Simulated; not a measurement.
# Mg3Zn: single-point calculation

System: Mg3Zn (Imm2, 4 atoms in the cell).
Method: DFT PBEsol, scalar-relativistic, plane waves, PAW, no spin polarisation.

The structure derives from a Materials Project entry. Figures and captions count atoms from 1; the log counts them from 0 in places.

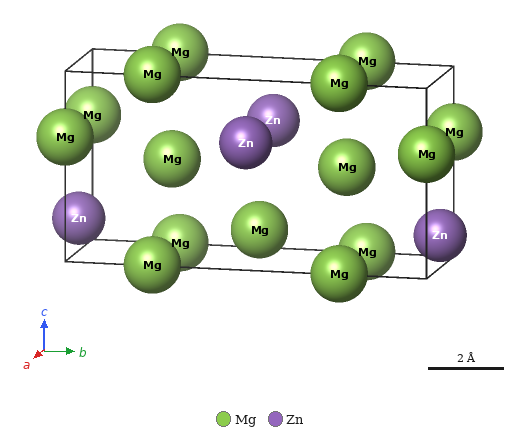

*The structure (spheres-only view of the cell 2 times as large as that of the calculation, set on its symmetry axes, seen slightly off an axis).*

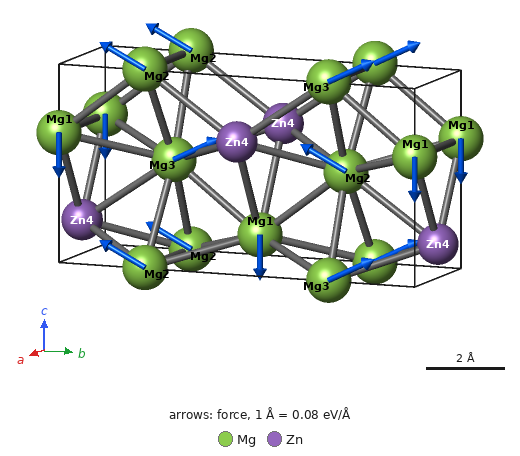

*Forces on the atoms as blue arrows (ball-and-stick view of the cell 2 times as large as that of the calculation, set on its symmetry axes, seen slightly off an axis; atoms are numbered from 1 in the order of the input); the smallest are left out.*

The largest act on Mg2, Mg3 (0.11 eV/Å); Mg1 (0.10 eV/Å). The geometry is not a stationary point of this energy.

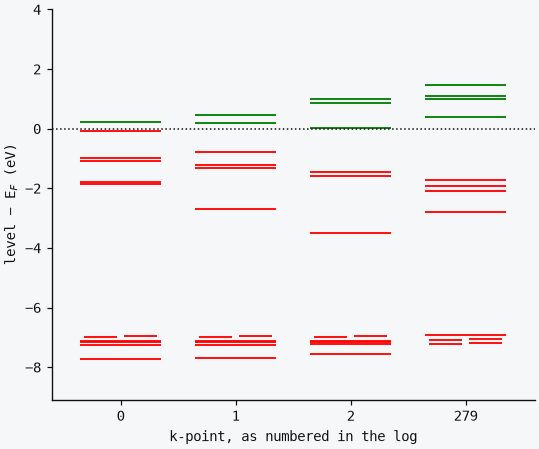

*Kohn–Sham levels near the Fermi level (dotted) at the few k-points that the log prints; levels within 0.02 eV of each other stand side by side.*

The system is metallic on the full mesh.

These pictures come from the run below.

## Input file
```yaml
crystal:
  lattice:
    - [-3.131104, 0.0, 0.0]
    - [0.0, 0.0, -5.224076]
    - [1.565552, -5.001405, 2.612038]
  atoms:
    - { symbol: Mg, position: [0.0, 0.345328, 0.0] }
    - { symbol: Mg, position: [0.7583805, 0.75387, 0.516761] }
    - { symbol: Mg, position: [0.2416195, 0.237109, 0.483239] }
    - { symbol: Zn, position: [0.5, 0.830359, 0.0] }
basis:
  ecutwfc: 420
  fft_grid_basis: typed
kpoints:
  mp_grid: { grid: [12, 12, 12] }
hamiltonian:
  xc: pbesol
  pseudopotentials: { kind: paw }
scf:
  occupations: { method: gaussian, width: 0.05 }
output:
  forces: true
  stress: true
  eigenvalues: true
  bader: true
  write_density: true
  volumetric_format: npy
```

Launched with:
```bash
dft run input.yaml --threads 1 --pin off --max-ram 2560MiB --backend cpu --events-out ev --progress --plain --runs-dir out
```

## The program's output
```
Engine: dft, aarch64-unknown-linux-gnu
Pseudopotentials: kind: paw
Pseudopotential: Mg, paw, valence charge 10, recommended cutoff 420 eV (normal), Mg.paw
Pseudopotential: Zn, paw, valence charge 12, recommended cutoff 420 eV (normal), Zn.paw
Functional definition: PBEsol
  exchange = pbesol_x
  correlation = pbesol_c
Crystal: 4 atoms, lattice volume = 81.809 Å³
Basis set: ecut = 420 eV, 1613 PW (Γ), exchange–correlation on 48×72×80 points (8 copies of the dense FFT grid, shifted against one another)
Bands: 26, of which v1, the nominal top of the filled ones, is band 21 counted from 1 (20 counted from 0)
Symmetry: 4 space group operations
Space group: Imm2 (ITA 44), of the structure as read, at distance tolerance 4.3e-5 Å
k-points: 280 of 1728 (time reversal used)
Non-local potential: Mg, projectors of the file, l = 0: 3, l = 1: 2, l = 2: 1
Non-local potential: Zn, projectors of the file, l = 0: 2, l = 1: 2, l = 2: 3, l = 3: 1
PAW form: soft (Blöchl's): semilocal exchange-correlation on the pseudo side does not see the compensation charge
PAW frozen core: Mg, regenerated for the run's functional, and the local potential with it (the file was generated under x = pbe(κ = 0.804, μ = 0.2195149727645171), c = pbe(β = 0.06672455060314922))
PAW frozen core: Zn, regenerated for the run's functional, and the local potential with it (the file was generated under x = pbe(κ = 0.804, μ = 0.2195149727645171), c = pbe(β = 0.06672455060314922))
PAW one-centre angular grid: Mg, 110 points (default); XC on 64 Gauss nodes
PAW one-centre angular grid: Zn, 590 points (default); XC on 64 Gauss nodes
Initial density: superposition of atomic densities (neutral atoms: chi_scale 0, normalization atom), corrected by the library's trained network
Initial wavefunctions: pseudopotential atomic-orbital guess
Functional: x = pbesol(κ = 0.804, μ = 0.12345679012345678), c = pbesol(β = 0.046)
SCF iter   1: F=—  HF=-9017.044362 eV  |F-HF|=—  |Δ(HF+E_count)|=         —  Δρ=2.97e-3  dr2=1.29e-2  ethr=1.77e-3  ⟨swp⟩=6.3  Hψ=32423  notcnv=0
preconditioner: auto → Kerker (q_TF=auto, 2.441 Å⁻¹)  [metal: Δε(μ)=0.007 eV  Ē_g=8.351 eV  σ=0.050 eV  W_gap=0.08  n_scr=20 (ndim 8)  ℏωp=17.4 eV  f_vac=0.000  D(μ)=1.23/eV (n_scr^D=6)]
SCF iter   2: F=—  HF=-9017.039872 eV  |F-HF|=—  |Δ(HF+E_count)|=   4.49e-3  Δρ=1.56e-3  dr2=6.23e-3  ethr=3.06e-5  ⟨swp⟩=1.2  Hψ=9644  notcnv=0  defer=3
SCF iter   3: F=—  HF=-9017.038143 eV  |F-HF|=—  |Δ(HF+E_count)|=   1.73e-3  Δρ=6.26e-4  dr2=6.02e-4  ethr=1.48e-5  ⟨swp⟩=2.0  Hψ=8028  notcnv=0  defer=3
SCF iter   4: F=—  HF=-9017.038009 eV  |F-HF|=—  |Δ(HF+E_count)|=   1.35e-4  Δρ=6.76e-4  dr2=2.61e-4  ethr=1.43e-6  ⟨swp⟩=2.0  Hψ=9583  notcnv=0  defer=3
SCF iter   5: F=—  HF=-9017.037884 eV  |F-HF|=—  |Δ(HF+E_count)|=   1.25e-4  Δρ=8.92e-5  dr2=6.60e-6  ethr=6.21e-7  ⟨swp⟩=2.0  Hψ=9552  notcnv=0  defer=3
SCF iter   6: F=—  HF=-9017.037885 eV  |F-HF|=—  |Δ(HF+E_count)|=   1.08e-6  Δρ=2.39e-5  dr2=5.96e-7  ethr=1.57e-8  ⟨swp⟩=2.0  Hψ=9571  notcnv=0  defer=6
SCF iter   7: F=-9017.037885 eV  HF=-9017.037885 eV  |F-HF|=8.78e-8  |Δ(HF+E_count)|=   8.81e-8  Δρ=1.06e-5  dr2=7.59e-8  ethr=2.38e-10  ⟨swp⟩=7.4  Hψ=34777  notcnv=0
SCF 1 converged in 7 iterations: F = -9017.037885 eV  dr2 = 7.59e-8
  greatest PAW one-centre occupation: 1.000 electrons in one spin orbital (limit 2), on the Mg atom at site 2 (counted from 0), in its partial waves of l = 0
SCF converged after 7 iterations
Free energy (F): -9017.037885 eV
Harris-Foulkes:  -9017.037885 eV  (|F-HF|=8.78e-8)
Internal energy: -9017.036310 eV  (E = F + TS)
E sigma→0 (E₀):  -9017.037097 eV
Entropy (-TS):   -0.001574 eV (-0.394 meV/atom)
Fermi energy:    6.708542 eV
--- Per-component energies (eV) ---
  E_band       = -1032.272171
  E_kinetic    = 355.941086
  E_local      = -6469.685156  (includes V_loc(G=0)·N_el)
  E_nonlocal   = 900.436957
  E_hartree    = 2407.198895
  E_xc         = -220.643045
  E_vxc        = -162.569688  (∫ρ·V_xc dr)
  E_paw        = -2631.174257  (= ΣΔE_a)
  E_vpaw       = -470.809960  (= ΣTr[D̂ρ^β])
  E_aug_tail   = -0.000371  (compensation charges beyond the density's cutoff)
  E_ewald      = -3360.084361
  E_core_change = 0.973942  (= ΣΔE_core)
  E_smearing   = -0.001574  (= −TS)
  E_closure    = 0.000000  (closes the sum)
  Σ components = -9017.037885   (vs F -9017.037885, Δ=0.00e0)
--- Forces (eV/Å), atoms counted from 1 ---
  atom   1  Mg    -0.00000000    -0.00000000    -0.09679268
  atom   2  Mg     0.00000000    -0.10310498     0.05082334
  atom   3  Mg     0.00000000     0.10310498     0.05082334
  atom   4  Zn    -0.00000000    -0.00000000    -0.00488235
  max |Σ_I F_I| component: 2.84e-5 eV/Å
--- Stress (GPa, compression-positive) ---
       -0.888877       0.000000       0.000000
        0.000000      -2.075125       0.000000
        0.000000       0.000000      -0.646438
  P = ⅓ Tr σ = -1.2035 GPa (-12.035 kbar)
--- Band table (eV; the first three rows and the last of 280) ---
  k-point 0: bands = ["-68.9207", "-68.8455", "-68.8417", "-35.8706", "-35.8590", "-35.8537", "-35.8076", "-35.7843", "-35.7816", "-35.7784", "-35.7687", "-35.7675", "-1.0143", "-0.5310", "-0.4335", "-0.4023", "-0.2613", "-0.2581", "4.8427", "4.9097", "5.6157", "5.7342", "6.6237", "6.9384", "14.4398", "15.2580"]
  k-point 1: bands = ["-68.9207", "-68.8455", "-68.8417", "-35.8703", "-35.8589", "-35.8538", "-35.8077", "-35.7845", "-35.7817", "-35.7784", "-35.7687", "-35.7675", "-0.9740", "-0.5299", "-0.4343", "-0.4011", "-0.2612", "-0.2581", "4.0184", "5.3925", "5.4761", "5.9343", "6.9138", "7.1572", "14.2758", "14.9580"]
  k-point 2: bands = ["-68.9206", "-68.8455", "-68.8417", "-35.8695", "-35.8587", "-35.8538", "-35.8079", "-35.7851", "-35.7818", "-35.7784", "-35.7687", "-35.7675", "-0.8560", "-0.5250", "-0.4359", "-0.3978", "-0.2612", "-0.2581", "3.1966", "5.1232", "5.2665", "6.7298", "7.5587", "7.7003", "14.0036", "14.2671"]
  k-point 279: bands = ["-68.9193", "-68.8423", "-68.8423", "-35.8753", "-35.8656", "-35.8565", "-35.8047", "-35.8033", "-35.7828", "-35.7824", "-35.7762", "-35.7762", "-0.4991", "-0.4832", "-0.3641", "-0.3563", "-0.2111", "3.9214", "4.6332", "4.7765", "4.9895", "7.0994", "7.7128", "7.8100", "8.1904", "13.1319"]
--- Bader charges: 4 sites ---
  site symbol  charge [e]  shift [e]
     0     Mg      0.9679     0.0000
     1     Mg      0.3121     0.0000
     2     Mg      0.3121     0.0000
     3     Zn     -1.5920     0.0001
  estimated error of the sums over rays = 7.2e-4 e
```

## Summary

- outcome: converged
- space group (tolerance 0.01 Å): Imm2 (44)
- electrons treated: 42
- free energy: −9017.0379 eV
- Fermi energy: 6.709 eV
- gap on the k-point mesh: none (metallic)
- pressure: −1.20 GPa
- largest force (length of the vector): 0.115 eV/Å
- hardware: 1 thread of Arm Neoverse N1, 98 GiB of memory available, shared host
- wall time: 2.4 min
- peak memory: 0.71 GiB
